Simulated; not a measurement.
## Run report: Be, single-point calculation

Be (P2₁2₁2, 4 atoms in the cell), computed with DFT LDA, scalar-relativistic, plane waves, PAW, no spin polarisation.

The structure derives from an entry of the Crystallography Open Database. Figures and captions count atoms from 1; the log counts them from 0 in places.

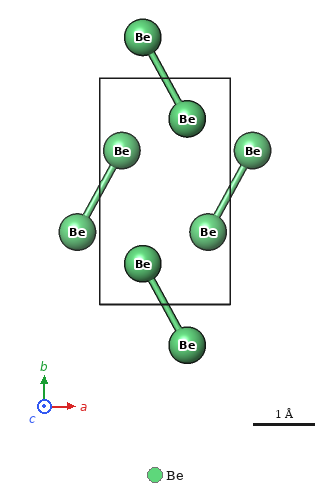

*The input geometry (ball-and-stick view of the cell of the calculation, along the c axis).*

### Input file
```yaml
crystal:
  lattice:
    - [2.168, 0.0, 0.0]
    - [0.0, 3.755, 0.0]
    - [0.0, 0.0, 3.416]
  atoms:
    - { symbol: Be, position: [0.67, 0.82, 0.7] }
    - { symbol: Be, position: [0.33, 0.18, 0.7] }
    - { symbol: Be, position: [0.17, 0.68, 0.3] }
    - { symbol: Be, position: [0.83, 0.32, 0.3] }
basis:
  ecutwfc: 420
  fft_grid_basis: typed
kpoints:
  mp_grid: { grid: [16, 10, 10] }
hamiltonian:
  xc: lda
scf:
  occupations: { method: gaussian, width: 0.05 }
output:
  forces: true
  stress: true
  eigenvalues: true
  bader: true
  write_density: true
  volumetric_format: npy
```

Run on 2 threads of Arm Neoverse V2, 24 GiB of memory available, shared host.

Launch command:
```bash
dft run input.yaml --threads 2 --pin off --max-ram 5120MiB --backend cpu --events-out ev --progress --plain --runs-dir out
```

### The program's output
```
Engine: dft, aarch64-unknown-linux-gnu
Pseudopotentials: kind: paw
Pseudopotential: Be, paw, valence charge 2, recommended cutoff 420 eV (normal), Be.paw
Functional definition: SPW92
  exchange = slater_x
  correlation = pw_c
Crystal: 4 atoms, lattice volume = 27.809 Å³
Basis set: ecut = 420 eV, 561 PW (Γ)
Bands: 8, of which v1, the nominal top of the filled ones, is band 4 counted from 1 (3 counted from 0)
Symmetry: 4 space group operations
Space group: P21212 (ITA 18), of the structure as read, at distance tolerance 3.0e-5 Å
k-points: 324 of 1600 (time reversal used)
Non-local potential: Be, projectors of the file, l = 0: 2, l = 1: 2, l = 2: 1
PAW form: soft (Blöchl's): semilocal exchange-correlation on the pseudo side does not see the compensation charge
PAW frozen core: Be, regenerated for the run's functional, and the local potential with it (the file was generated under x = pbe(κ = 0.804, μ = 0.2195149727645171), c = pbe(β = 0.06672455060314922))
PAW one-centre angular grid: Be, 110 points (default); XC on 64 Gauss nodes
Initial density: superposition of atomic densities (neutral atoms: chi_scale 0, normalization atom), corrected by the library's trained network
Initial wavefunctions: pseudopotential atomic-orbital guess
Functional: x = slater, c = lda
SCF iter   1: F=—  HF=-347.928883 eV  |F-HF|=—  |Δ(HF+E_count)|=         —  Δρ=6.27e-3  dr2=7.82e-3  ethr=1.77e-3  ⟨swp⟩=5.4  Hψ=20790  notcnv=0
preconditioner: auto → none  [metal: Δε(μ)=0.042 eV  Ē_g=9.765 eV  σ=0.050 eV  W_gap=0.40  n_scr=4 (ndim 8)  ℏωp=19.9 eV  f_vac=0.000  D(μ)=0.58/eV (n_scr^D=4)  sad-step TF]
SCF iter   2: F=—  HF=-347.925531 eV  |F-HF|=—  |Δ(HF+E_count)|=   3.35e-3  Δρ=3.82e-3  dr2=2.98e-3  ethr=9.77e-5  ⟨swp⟩=1.0  Hψ=5184  notcnv=0
SCF iter   3: F=—  HF=-347.924276 eV  |F-HF|=—  |Δ(HF+E_count)|=   1.26e-3  Δρ=3.66e-4  dr2=3.66e-5  ethr=3.72e-5  ⟨swp⟩=1.8  Hψ=3306  notcnv=0
SCF iter   4: F=—  HF=-347.924257 eV  |F-HF|=—  |Δ(HF+E_count)|=   1.87e-5  Δρ=9.76e-5  dr2=1.75e-6  ethr=4.58e-7  ⟨swp⟩=2.3  Hψ=3805  notcnv=0
SCF iter   5: F=—  HF=-347.924256 eV  |F-HF|=—  |Δ(HF+E_count)|=   1.33e-6  Δρ=2.82e-5  dr2=3.96e-7  ethr=2.19e-8  ⟨swp⟩=2.3  Hψ=3790  notcnv=0
SCF iter   6: F=-347.924255 eV  HF=-347.924255 eV  |F-HF|=1.73e-8  |Δ(HF+E_count)|=   1.38e-7  Δρ=9.14e-6  dr2=2.77e-8  ethr=1.25e-9  ⟨swp⟩=4.4  Hψ=8836  notcnv=0
SCF 1 converged in 6 iterations: F = -347.924255 eV  dr2 = 2.77e-8
  greatest PAW one-centre occupation: 0.455 electrons in one spin orbital (limit 2), on the Be atom at site 3 (counted from 0), in its partial waves of l = 0
SCF converged after 6 iterations
Free energy (F): -347.924255 eV
Harris-Foulkes:  -347.924255 eV  (|F-HF|=1.73e-8)
Internal energy: -347.923599 eV  (E = F + TS)
E sigma→0 (E₀):  -347.923927 eV
Entropy (-TS):   -0.000656 eV (-0.164 meV/atom)
Fermi energy:    8.545081 eV
--- Per-component energies (eV) ---
  E_band       = 28.696442
  E_kinetic    = 98.705910
  E_local      = -7.666777  (includes V_loc(G=0)·N_el)
  E_nonlocal   = 24.928719
  E_hartree    = 4.678889
  E_xc         = -82.780518
  E_vxc        = -88.510605  (∫ρ·V_xc dr)
  E_paw        = -222.492413  (= ΣΔE_a)
  E_vpaw       = -8.118040  (= ΣTr[D̂ρ^β])
  E_aug_tail   = -0.000003  (compensation charges beyond the density's cutoff)
  E_ewald      = -163.418554
  E_core_change = 0.121148  (= ΣΔE_core)
  E_smearing   = -0.000656  (= −TS)
  E_closure    = -0.000000  (closes the sum)
  Σ components = -347.924255   (vs F -347.924255, Δ=0.00e0)
--- Forces (eV/Å), atoms counted from 1 ---
  atom   1  Be     3.90517844    -5.52388405     3.01937928
  atom   2  Be    -3.90517844     5.52388405     3.01937928
  atom   3  Be     3.90517844     5.52388405    -3.01937928
  atom   4  Be    -3.90517844    -5.52388405    -3.01937928
  max |Σ_I F_I| component: 1.78e-15 eV/Å
--- Stress (GPa, compression-positive) ---
       53.201214       0.000000       0.000000
        0.000000      85.186196      -0.000000
        0.000000      -0.000000      27.287814
  P = ⅓ Tr σ = 55.2251 GPa (552.251 kbar)
--- Band table (eV; the first three rows and the last of 324) ---
  k-point 0: bands = ["-2.6965", "2.9810", "4.4640", "7.1068", "9.9812", "13.0271", "13.0321", "17.3961"]
  k-point 1: bands = ["-2.6119", "3.0792", "3.9556", "7.1686", "10.4146", "12.5627", "12.6148", "18.3437"]
  k-point 2: bands = ["-2.3593", "2.8744", "3.3669", "7.3524", "10.1112", "11.7306", "13.1426", "19.1952"]
  k-point 323: bands = ["4.1720", "4.1720", "4.8335", "4.8335", "11.1869", "11.1869", "11.5225", "11.5225"]
--- Bader charges: 4 sites ---
  site symbol  charge [e]  shift [e] shared [e]
     0     Be      0.0653     0.0009     0.0000
     1     Be      0.0653     0.0009     0.0000
     2     Be      0.0653     0.0009     0.0000
     3     Be      0.0653     0.0009     0.0000
  maxima off the nuclei: 2, with 0.2613 electrons
  on the straight line to a nucleus their density falls by 1.7e-3 of itself; PAW files or a low cutoff
  can make one that falls by little (a run on other files and one at a higher cutoff tell): if they did, read the shared
  charge, to which what the maxima have on the atom's side is counted
  estimated error of the sums over rays = 6.4e-4 e
```

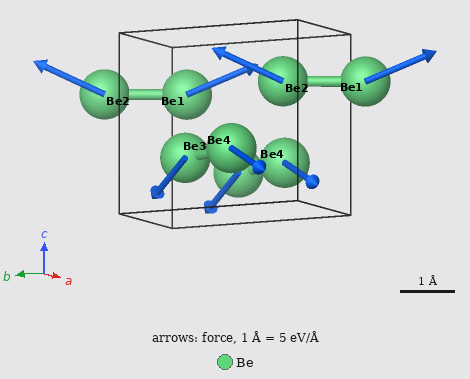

*Forces on the atoms as blue arrows (ball-and-stick view of the cell of the calculation, seen at an oblique angle; atoms are numbered from 1 in the order of the input).*

The largest act on all 4 Be atoms (7.41 eV/Å). The geometry is not a stationary point of this energy.

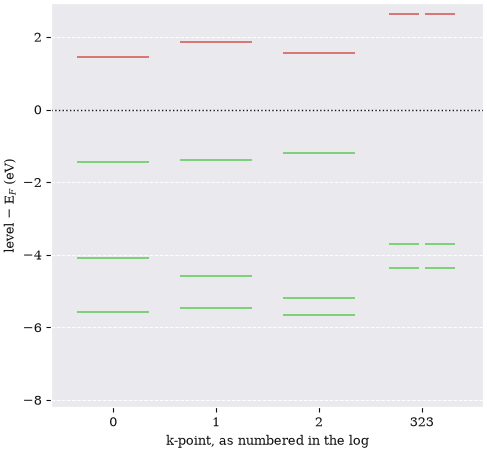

*Kohn–Sham levels near the Fermi level (dotted) at the few k-points that the log prints; levels within 0.02 eV of each other stand side by side.*

The system is metallic on the full mesh.

### Key numbers

| quantity | value |
| --- | --- |
| outcome | converged |
| space group (tolerance 0.01 Å) | P2₁2₁2 (18) |
| electrons treated | 8 |
| free energy | −347.9243 eV |
| Fermi energy | 8.545 eV |
| gap on the k-point mesh | none (metallic) |
| pressure | 55.23 GPa |
| largest force (length of the vector) | 7.408 eV/Å |
| wall time | 98 s (CPU time 3.2 min) |
| peak memory | 0.35 GiB |
